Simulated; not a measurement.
# BaLiF3 (Pm-3m):H_i (bond centre, by F), thermodynamic levels from a 80-atom cell, part 2 of 2

Aim: at which Fermi levels does H_i (bond centre, by F) in BaLiF3 (Pm-3m) change its charge? The model is a cell of 80 host atoms with 1 H put in.

Place-levels on PBEsol runs: charge-transition levels and formation energies with image-charge correction and potential alignment at the atomic sites.

So far. Step 3 (place-levels, PBEsol): Under PBEsol the gap is 6.62 eV, (+1/0) 5.75, (0/−1) 4.29 eV; the steps are inverted, so the lowest state changes at (+1/−1) 5.02 eV.

## (3) place-levels, PBEsol (continued)

Charge transition levels, in eV, zero at the valence-band top of the host:

|  | conduction bottom | valence top |
| --- | --- | --- |
| H_i (bond centre, by F) | 6.62 | 0.00 |

|  | level | energy (eV) |
| --- | --- | --- |
| H_i (bond centre, by F) | (+1/−1) | 5.02 |

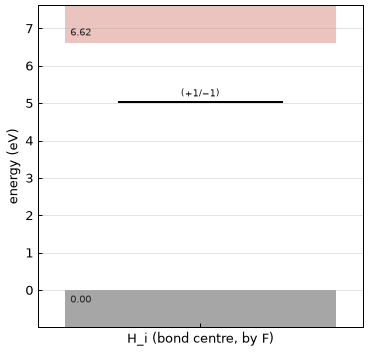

Charge transition levels. Shaded: valence and conduction bands.

## (4) Effect of the sampling

The relaxations' own energies give the levels at their sampling, for comparison.

Input file levels.relax_mesh.yaml:

```yaml
host:
  run: host.relax.run
  levels_from: { run: edges.relax.run }
states: [qm1.relax.run, q0_M1.relax.run, qp1.relax.run]
chemical_potentials:
  H:
    energy: -15.609288
    dataset: "<sha256 of the dataset>"
```

Started as:

```sh
$ dft place-levels levels.relax_mesh.yaml -- --threads 4 --pin off --max-ram 7536MiB
```

Numbers of over 12 decimals in the logs are rounded to 6 here.

Output:

```text
[...]
formation energy of charge +1: -2.511 eV with the Fermi level at the valence edge
formation energy of charge 0: +3.238 eV with the Fermi level at the valence edge
formation energy of charge -1: +7.491 eV with the Fermi level at the valence edge
  edges by pbesol of host.levels_from (edges.relax.run), its mesh sampled to repeats of 27.71 Å (the valence edge +0.003 eV and the conduction edge -0.189 eV from those of the host's own run), gap 6.617 eV; the host is sampled to repeats of 11.20 Å
[... the lines on each state left out ...]
```

Elapsed: 0.13 s, on 4 threads of Arm Neoverse V2, shared host.

Levels between neighbouring charges, in eV above the valence top:

|  | gap (eV) | (+1/0) | (0/−1) |
| --- | --- | --- | --- |
| one point at (¼, ¼, ¼) | 6.62 | 5.75 | 4.25 |
| a 2×2×2 shifted mesh | 6.62 | 5.75 | 4.29 |

Going from one point at (¼, ¼, ¼) to a 2×2×2 shifted mesh moves the levels that carry no band-filling term by up to 0.03 eV and formation energies against the elements by up to 0.05 eV.

## (5) Placing the levels, r2SCAN

r2SCAN on the same structure is run to see how far the result rests on the functional, though not on the errors that semilocal functionals share; the sampling changes too, to one point at (¼, ¼, ¼), so differences hold both changes.

Input file qm1.r2scan/input.yaml:

```yaml
crystal:
  checkpoint: "../qm1.relax.run"
  host: checkpoint
total_charge: -1
basis:
  ecutwfc: 500
  xc_grid: 2
hamiltonian:
  xc: r2scan
kpoints:
  mp_grid: { grid: [1, 1, 1], shift: [0.25, 0.25, 0.25] }
scf:
  occupations: { method: fermi_dirac, width: 0.01 }
  max_iter: 80
output:
  forces: true
  eigenvalues: true
  charged_corrections:
    epsilon: 2.69
    static_epsilon: 15.66
    defect_position: [0.4375, 0.3125, 0.8125]
checkpoint:
  write: "../qm1.r2scan.run"
  compress: false
  write_wavefunctions: false
  write_every: 100000
```

Elapsed: 40 s, on 4 threads; peak memory 2.9 GiB; 2.6 min of CPU time.

Input file levels.r2scan.yaml:

```yaml
host:
  run: host.r2scan.run
  levels_from: { run: edges.r2scan.run }
states: [qm1.r2scan.run, q0_M1.r2scan.run, qp1.r2scan.run]
geometry_from:
  qm1.r2scan.run: qm1.relax.run
  q0_M1.r2scan.run: q0_M1.relax.run
  qp1.r2scan.run: qp1.relax.run
chemical_potentials:
  H:
    energy: -15.945667
    dataset: "<sha256 of the dataset>"
```

Started as:

```sh
$ dft place-levels levels.r2scan.yaml -- --threads 4 --pin off --max-ram 7536MiB
```

Output:

```text
[...]
formation energy of charge +1: -2.512 eV with the Fermi level at the valence edge
formation energy of charge 0: +3.530 eV with the Fermi level at the valence edge
formation energy of charge -1: +8.394 eV with the Fermi level at the valence edge
  edges by r2scan of host.levels_from (edges.r2scan.run), its mesh sampled to repeats of 27.71 Å (the valence edge +0.005 eV and the conduction edge -0.188 eV from those of the host's own run), gap 7.430 eV; the host is sampled to repeats of 11.20 Å
[... the lines on each state left out ...]
```

Wall time 0.18 s (4 threads).

Under r2SCAN the gap is 7.43 eV, (+1/0) 6.04, (0/−1) 4.86 eV; the steps are inverted, so the lowest state changes at (+1/−1) 5.45 eV.

## (6) Side by side

Levels between neighbouring charges, in eV above each run's own valence top:

|  | gap (eV) | (+1/0) | (0/−1) | CPU time a state at this stage (restarts are quicker than cold starts) |
| --- | --- | --- | --- | --- |
| PBEsol, 2×2×2 shifted mesh | 6.62 | 5.75 | 4.29 | 11 min |
| r2SCAN on PBEsol structures, (¼, ¼, ¼) | 7.43 | 6.04 | 4.86 | 4.4 min |

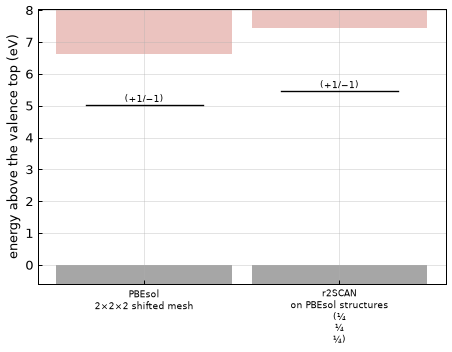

Levels between stable charges at each rung, each against its own band edges (shaded).

## (7) What came out

```
gap of the host                                                             : 6.62 eV (PBEsol)
level (plus 1/0)                                                            : 5.75 eV above the valence top, not a change between lowest states
level (0/minus 1)                                                           : 4.29 eV above the valence top, not a change between lowest states
level (plus 1/minus 1)                                                      : 5.02 eV above the valence top
lowest of the charges placed, just above the valence top (0.02 eV)          : +1
lowest of the charges placed, just below the conduction bottom (0.02 eV)    : −1
lowest formation energy at mid-gap of the charges run, elemental references : 0.81 eV
```

Of the charges placed (−1, 0 and +1), the lowest changes at 5.02 eV (+1/−1) above the valence top, in a gap of 6.62 eV. (+1/−1) passes over charge 0, which lies 0.73 eV above the two there; a lower structure or spin state of it, if missed, would change that. Charges above +1 and below −1 were not placed, so these runs say nothing of levels that involve them. States placed: +1 at 0 μB; 0 at 1 μB; −1 at 0 μB. Other spin states or structures, where not listed, weren't placed. At charge −1, 0 and +1 the atom put in ends up to 1.6 Å from its starting place, so the name tells the start alone and the levels can join different sites. H is taken at its element; compounds, which aren't counted here, bound the chemical potentials and would shift these formation energies. Going from one point at (¼, ¼, ¼) to a 2×2×2 shifted mesh moves the levels that carry no band-filling term by up to 0.03 eV and formation energies against the elements by up to 0.05 eV. Limits: PBEsol makes the gap too small and tends to spread out bound carriers; where a gas molecule sets a chemical potential or the host's formation energy, its binding is uncorrected; spin–orbit coupling, which can matter with heavy atoms, is left out.

[Logs are printed without paths, hosts, clocks, repeated set-up lines and the standing remarks that a program may print on its own settings, such as how far it seeks lower states.]

[Hosts, paths, dates, database ids (printed as entryN), source tags and the programs' standing remarks are cut or masked in the printed files.]

[Where a table of states has a column of steps, it counts the stored structures, which are thinned; the runs took as many ionic steps or more.]

[A defect's name tells the site on which it was built; relaxed atoms can leave that site.]

[For some hosts the program warned that the k-mesh of the response run may be too coarse for force constants and the static dielectric constant; such warnings are not shown here.]
